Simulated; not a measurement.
# AlBH4SSi: single points with varied inputs, part 2 of 2

Gaussian basis; the settings change from run to run. Earlier steps stand in the parts before.

## (6) BLYP/def2-TZVPP

Set apart from the defaults: atoms shaken by 0.03 Å, D3(BJ) dispersion.

File in.yaml:

```yaml
crystal:
  periodic: [false, false, false]
  atoms:
    - {symbol: Si, position_ang: [-0.392720, 1.399296, -0.647374]}
    - {symbol: B, position_ang: [0.215301, -0.306058, 0.184853]}
    - {symbol: Al, position_ang: [0.083025, -2.177379, 0.893743]}
    - {symbol: S, position_ang: [1.892269, -0.941860, 0.495777]}
    - {symbol: H, position_ang: [-1.178007, 1.142686, -1.847713]}
    - {symbol: H, position_ang: [-1.321783, 2.051075, 0.319249]}
    - {symbol: H, position_ang: [0.642011, 2.375148, -1.025305]}
    - {symbol: H, position_ang: [-0.008652, -3.598831, 1.527968]}
basis:
  gaussian: {orbitals: def2-TZVPP}
hamiltonian: {xc: {name: BLYP}, dispersion: d3bj}
```

The run is started by

```bash
$ dft run in.yaml --threads 2 --pin off --events-out ev --progress --plain --max-ram 4352MiB
```

Standard output:

```text
Functional definition: BLYP
  name "BLYP"
  cite "Becke, Phys. Rev. A 38, 3098 (1988) doi:10.1103/PhysRevA.38.3098"
  cite "Lee, Yang & Parr, Phys. Rev. B 37, 785 (1988) doi:10.1103/PhysRevB.37.785"
  parameter beta = 0.0042
  parameter a = 0.04918
  parameter b = 0.132
  parameter c = 0.2533
  parameter d = 0.349
  exchange = b88_x(beta = beta)
  correlation = lyp_c(a = a, b = b, c = c, d = d)
1246 factors; their error is unknown
mean field evaluation 1: about -26044.3377 eV, gradient 4.7e1 eV
mean field evaluation 2: about -26026.1294 eV, gradient 7.9e1 eV
mean field evaluation 4: about -26051.6458 eV, gradient 5.4e0 eV
mean field evaluation 8: about -26051.7275 eV, gradient 2.2e-1 eV
mean field evaluation 16: about -26051.7035 eV, gradient 1.9e-4 eV
mean field -26051.70346726 eV, -957.3824439428 hartree, gradient 3.4e-5 eV, S^2 0.000000; 0 other end points of the search recorded, 0 dependent functions left out
reference -26051.70384942 eV, -957.3824579870 hartree; 26, 26 occupied and 187, 187 virtual orbitals, 1246 factors
Total energy: -26052.14522378 eV, -957.3986781957 hartree
```

Wall time 3.1 s (2 threads of Arm Neoverse V1, shared host).

## (7) r2SCAN/aug-cc-pVTZ

File in.yaml:

```yaml
crystal:
  periodic: [false, false, false]
  atoms:
    - {symbol: Si, position_ang: [-0.389053, 1.405749, -0.631284]}
    - {symbol: B, position_ang: [0.253267, -0.314206, 0.139538]}
    - {symbol: Al, position_ang: [0.107564, -2.166448, 0.911281]}
    - {symbol: S, position_ang: [1.898033, -0.926787, 0.511859]}
    - {symbol: H, position_ang: [-1.161207, 1.130977, -1.876265]}
    - {symbol: H, position_ang: [-1.313906, 2.064525, 0.334307]}
    - {symbol: H, position_ang: [0.703780, 2.363751, -0.960284]}
    - {symbol: H, position_ang: [-0.006176, -3.614660, 1.515151]}
basis:
  gaussian: {orbitals: aug-cc-pVTZ}
hamiltonian: {xc: {name: r2SCAN}}
```

Launched as before.

Standard output:

```text
Functional definition: r2SCAN
  name "r2SCAN"
  cite "Furness, Kaplan, Ning, Perdew & Sun, J. Phys. Chem. Lett. 11, 8208 (2020) doi:10.1021/acs.jpclett.0c02405"
  cite "Furness, Kaplan, Ning, Perdew & Sun, J. Phys. Chem. Lett. 11, 9248 (2020) doi:10.1021/acs.jpclett.0c03077"
  parent r2scan
  parameter k0 = 0.174
  parameter k1 = 0.065
  parameter a1 = 4.9479
  exchange = r2scan_x(k0 = k0, k1 = k1, a1 = a1)
  correlation = r2scan_c
1514 factors; their error is unknown
mean field evaluation 1: about -26043.3082 eV, gradient 4.4e1 eV
mean field evaluation 2: about -26030.1430 eV, gradient 6.9e1 eV
mean field evaluation 4: about -26049.8375 eV, gradient 4.3e0 eV
mean field evaluation 8: about -26049.8925 eV, gradient 1.4e-1 eV
mean field evaluation 16: about -26049.8613 eV, gradient 1.1e-4 eV
mean field -26049.86134452 eV, -957.3147471808 hartree, gradient 2.4e-5 eV, S^2 0.000000; 0 other end points of the search recorded, 0 dependent functions left out
reference -26049.86136915 eV, -957.3147480859 hartree; 26, 26 occupied and 262, 262 virtual orbitals, 1514 factors
Total energy: -26049.86136915 eV, -957.3147480859 hartree
```

Wall time 13 s (2 threads of Arm Neoverse V1, shared host); peak memory 0.47 GiB.

## (8) B2PLYP/6-31G

This run has finite nuclei, high accuracy.

in.yaml: that of step 7 with these lines changed.

```diff
@@ -12,3 +12,5 @@
 basis:
-  gaussian: {orbitals: aug-cc-pVTZ}
-hamiltonian: {xc: {name: r2SCAN}}
+  gaussian: {orbitals: 6-31G, nuclear_model: gaussian}
+hamiltonian: {xc: {name: B2PLYP}}
+accuracy: high
+output: {forces: true}
```

Launched as before.

Standard output:

```text
Functional definition: B2PLYP
  name "B2PLYP"
  cite "Grimme, J. Chem. Phys. 124, 034108 (2006) doi:10.1063/1.2148954"
  cite "Becke, Phys. Rev. A 38, 3098 (1988) doi:10.1103/PhysRevA.38.3098"
  cite "Lee, Yang & Parr, Phys. Rev. B 37, 785 (1988) doi:10.1103/PhysRevB.37.785"
  parameter a = 0.53
  parameter c = 0.27
  exchange = (1 - a)*b88_x + a*exact_x
  correlation = (1 - c)*lyp_c + c*(mp2_os + mp2_ss)
1361 factors; integrals over basis functions are off by at most 3.8e-9 eV
mean field evaluation 1: about -26030.9942 eV, gradient 1.5e1 eV
mean field evaluation 2: about -26031.2350 eV, gradient 1.4e1 eV
mean field evaluation 4: about -26032.2091 eV, gradient 1.7e0 eV
mean field evaluation 8: about -26032.2246 eV, gradient 2.3e-2 eV
mean field evaluation 16: about -26032.2246 eV, gradient 1.0e-5 eV
mean field -26032.22460187 eV, -956.6666088431 hartree, gradient 4.3e-8 eV, S^2 0.000000; 0 other end points of the search recorded, 0 dependent functions left out
16 core orbitals not correlated: weight in the atoms' cores, before any rotation towards them, 1.000 or more for the frozen orbitals, at most 0.000 for the correlated occupied ones
reference -26032.22463046 eV, -956.6666098937 hartree; 10, 10 occupied and 30, 30 virtual orbitals, 1361 factors
second order -7.06974569 eV of doubles, -0.00000000 eV of singles
the calculation of the forces begins
Total energy: -26034.13346179 eV, -956.7367581514 hartree
Atom 0 at    -0.389053     1.405749    -0.631284 Å, force    -0.004574    -0.111326     0.047245 eV/Å
Atom 1 at     0.253267    -0.314206     0.139538 Å, force    -1.120108     0.658344    -0.356136 eV/Å
Atom 2 at     0.107564    -2.166448     0.911281 Å, force    -1.397223    -1.082079     0.360713 eV/Å
Atom 3 at     1.898033    -0.926787     0.511859 Å, force     2.624548     0.358942     0.030117 eV/Å
Atom 4 at    -1.161207     1.130977    -1.876265 Å, force    -0.156358    -0.019832    -0.242705 eV/Å
Atom 5 at    -1.313906     2.064525     0.334307 Å, force    -0.184606     0.151743     0.163389 eV/Å
Atom 6 at     0.703780     2.363751    -0.960284 Å, force     0.200986     0.174622    -0.060016 eV/Å
Atom 7 at    -0.006176    -3.614660     1.515151 Å, force     0.037336    -0.130415     0.057392 eV/Å
Dipole moment:    -0.249078    -0.381071     0.143516 e Å
```

Wall time 12 s (2 threads of Arm Neoverse V1, shared host).

Largest force 2.649 eV/Å, dipole 2.29 D.

## (9) PBE/def2-SVP

Options: multiplicity 3, restricted open-shell orbitals, D3(BJ) dispersion.

in.yaml: that of step 8 with these lines changed.

```diff
@@ -12,5 +12,5 @@
 basis:
-  gaussian: {orbitals: 6-31G, nuclear_model: gaussian}
-hamiltonian: {xc: {name: B2PLYP}}
-accuracy: high
+  gaussian: {orbitals: def2-SVP}
+magnetization: {spin_polarized: false, initial_magnetization: 2}
+hamiltonian: {xc: {name: PBE}, dispersion: d3bj}
 output: {forces: true}
```

Launched as before.

Standard output:

```text
Functional definition: PBE
  name "PBE"
  cite "Perdew, Burke & Ernzerhof, Phys. Rev. Lett. 77, 3865 (1996) doi:10.1103/PhysRevLett.77.3865"
  parent pbe
  parameter kappa = 0.804
  parameter beta = 0.06672455060314922
  exchange = pbe_x(kappa = kappa, mu = beta*pi^2/3)
  correlation = pbe_c(beta = beta)
980 factors; their error is unknown
mean field evaluation 1: about -26020.7127 eV, gradient 3.8e1 eV
mean field evaluation 2: about -25992.5923 eV, gradient 7.5e1 eV
mean field evaluation 4: about -26026.8152 eV, gradient 7.4e0 eV
mean field evaluation 8: about -26027.0933 eV, gradient 8.3e-2 eV
mean field evaluation 16: about -26027.0241 eV, gradient 2.7e-5 eV
mean field evaluation 32: about -26026.9386 eV, gradient 2.7e0 eV
mean field evaluation 64: about -26025.4920 eV, gradient 4.8e-1 eV
mean field -26027.02412304 eV, -956.4754947710 hartree, gradient 2.7e-5 eV, S^2 2.000000; 6 other end points of the search recorded, 0 dependent functions left out
the calculation of the forces begins
reference -26027.02416428 eV, -956.4754962868 hartree; 27, 25 occupied and 61, 63 virtual orbitals, 980 factors
Total energy: -26027.21361492 eV, -956.4824584693 hartree
Atom 0 at    -0.389053     1.405749    -0.631284 Å, force    -0.604677    -0.466318     0.155387 eV/Å
Atom 1 at     0.253267    -0.314206     0.139538 Å, force     0.271839     0.775574    -0.308558 eV/Å
Atom 2 at     0.107564    -2.166448     0.911281 Å, force    -0.513845    -0.725988     0.270521 eV/Å
Atom 3 at     1.898033    -0.926787     0.511859 Å, force     1.128317     0.158057     0.011371 eV/Å
Atom 4 at    -1.161207     1.130977    -1.876265 Å, force    -0.178771     0.067851    -0.296964 eV/Å
Atom 5 at    -1.313906     2.064525     0.334307 Å, force    -0.208790     0.250568     0.135671 eV/Å
Atom 6 at     0.703780     2.363751    -0.960284 Å, force     0.351238     0.033346     0.010043 eV/Å
Atom 7 at    -0.006176    -3.614660     1.515151 Å, force    -0.245311    -0.093089     0.022529 eV/Å
Dipole moment:    -0.149408    -0.299619     0.116129 e Å
```

Wall time 5.5 s (2 threads of Arm Neoverse V1, shared host).

Largest force 1.139 eV/Å, dipole 1.70 D.

## (10) wB97M-V/pcseg-2

Set apart from the defaults: atoms shaken by 0.03 Å.

File in.yaml:

```yaml
crystal:
  periodic: [false, false, false]
  atoms:
    - {symbol: Si, position_ang: [-0.367022, 1.425251, -0.613094]}
    - {symbol: B, position_ang: [0.233443, -0.338964, 0.192172]}
    - {symbol: Al, position_ang: [0.111411, -2.189174, 0.880218]}
    - {symbol: S, position_ang: [1.880018, -0.919747, 0.489547]}
    - {symbol: H, position_ang: [-1.155754, 1.133321, -1.858696]}
    - {symbol: H, position_ang: [-1.283953, 2.059768, 0.385359]}
    - {symbol: H, position_ang: [0.650613, 2.353861, -0.932899]}
    - {symbol: H, position_ang: [-0.062525, -3.614590, 1.531980]}
basis:
  gaussian: {orbitals: pcseg-2}
hamiltonian: {xc: {name: wB97M-V}}
```

The command is unchanged.

Standard output:

```text
Functional definition: wB97M-V
  name "wB97M-V"
  cite "Mardirossian & Head-Gordon, J. Chem. Phys. 144, 214110 (2016) doi:10.1063/1.4952647"
  cite "Becke, J. Chem. Phys. 107, 8554 (1997) doi:10.1063/1.475007"
  cite "Vydrov & Van Voorhis, J. Chem. Phys. 133, 244103 (2010) doi:10.1063/1.3521275"
  # Of w^i u^j: cxij and so on, Table III.
  parameter omega = 0.3/bohr
  parameter cx = 0.15
  parameter cx01 = 1.007
  parameter cx10 = 0.259
  parameter css00 = 0.443
  parameter css04 = -1.437
  parameter css10 = -4.535
  parameter css20 = -3.390
  parameter css43 = 4.278
  parameter cos00 = 1.000
  parameter cos10 = 1.358
  parameter cos20 = 2.924
  parameter cos21 = -8.812
  parameter cos60 = -1.390
  parameter cos61 = 9.142
  parameter b = 6.0
  parameter c = 0.01
  gx(w, u) = 1 - cx + cx01*u + cx10*w
  gss(w, u) = css00 + css04*u^4 + css10*w + css20*w^2 + css43*w^4*u^3
  gos(w, u) = cos00 + cos10*w + (cos20 + cos21*u)*w^2 + (cos60 + cos61*u)*w^6
  exchange = spin_sum(e_x_unif_sr(omega)*gx(b97_w, b97_u_x)) + cx*exact_x_sr(omega) + exact_x_lr(omega)
  correlation = spin_sum(e_c_pw_mod_same_spin*gss(b97_w, b97_u_same))
      + integral(e_c_pw_mod_opposite_spin*gos(b97_w_opposite, b97_u_opposite)) + vv10(b, c)
1162 factors; their error is unknown
256 factors; integrals over basis functions are off by at most 5.2e-5 eV
mean field evaluation 1: about -26048.3226 eV, gradient 2.2e1 eV
mean field evaluation 2: about -26049.3188 eV, gradient 1.6e1 eV
mean field evaluation 4: about -26050.0283 eV, gradient 7.6e-1 eV
mean field evaluation 8: about -26050.0831 eV, gradient 3.7e-2 eV
mean field evaluation 16: about -26050.0831 eV, gradient 6.7e-5 eV
mean field -26050.08309419 eV, -957.3228963309 hartree, gradient 6.7e-5 eV, S^2 0.000000; 0 other end points of the search recorded, 0 dependent functions left out
reference -26050.08316312 eV, -957.3228988642 hartree; 26, 26 occupied and 162, 162 virtual orbitals, 1162 factors
Total energy: -26050.08316312 eV, -957.3228988642 hartree
```

Wall time 11 s (2 threads of Arm Neoverse V1, shared host).

## (11) All runs side by side

| level | charge | multiplicity | geometry | functions | energy (eV) | time |
| --- | --- | --- | --- | --- | --- | --- |
| B97M-V/def2-SVPD | 0 | 1 | relaxed | 127 | -26037.101 | 7 s |
| B2GP-PLYP/cc-pVDZ | 0 | 1 | scaled | 88 | -26034.031 | 21 s |
| B97M-V/def2-mTZVP | 0 | 1 | relaxed | 97 | -26045.803 | 39 s |
| r2SCANh/def2-SVP | 0 | 1 | relaxed | 88 | -26040.064 | 3.8 s |
| BLYP/def2-TZVPP | 0 | 1 | shaken | 213 | -26052.145 | 3.1 s |
| r2SCAN/aug-cc-pVTZ | 0 | 1 | relaxed | 288 | -26049.861 | 13 s |
| B2PLYP/6-31G | 0 | 1 | relaxed | 56 | -26034.133 | 12 s |
| PBE/def2-SVP | 0 | 3 | relaxed | 88 | -26027.214 | 5.5 s |
| wB97M-V/pcseg-2 | 0 | 1 | shaken | 188 | -26050.083 | 11 s |

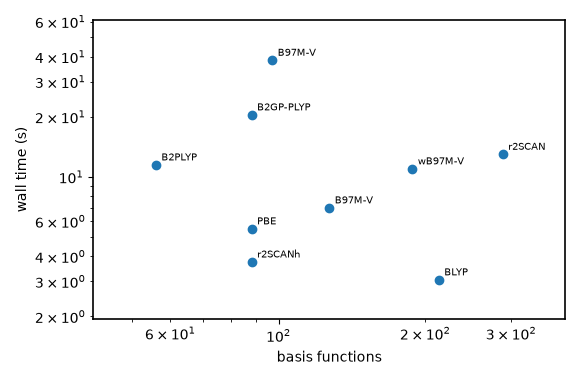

Wall time against the number of basis functions (shared host).

## (12) What came out

This closing draws on all 2 parts.

| quantity | value |
| --- | --- |
| runs | 9 |
| quickest | BLYP/def2-TZVPP, 3.1 s |
| slowest | B97M-V/def2-mTZVP, 39 s |
| spread of total energies, same state and geometry | 15.7 eV |
| dipole, same state and geometry | 2.06 to 2.29 D |

What this shows: B97M-V/def2-mTZVP took 13 times as long as BLYP/def2-TZVPP. The jobs differ in tasks and options as well as level. The totals spread over 16 eV; they can't be compared across methods or bases. At the PBE0-D4/def2-TZVP geometry and in the same state, runs without warnings or point charges leave forces up to 2.65 eV/Å (B2PLYP/6-31G), against 7.1 eV/Å where the atoms were moved. At that geometry and state the dipole changes by 11 % between the lowest and highest value.
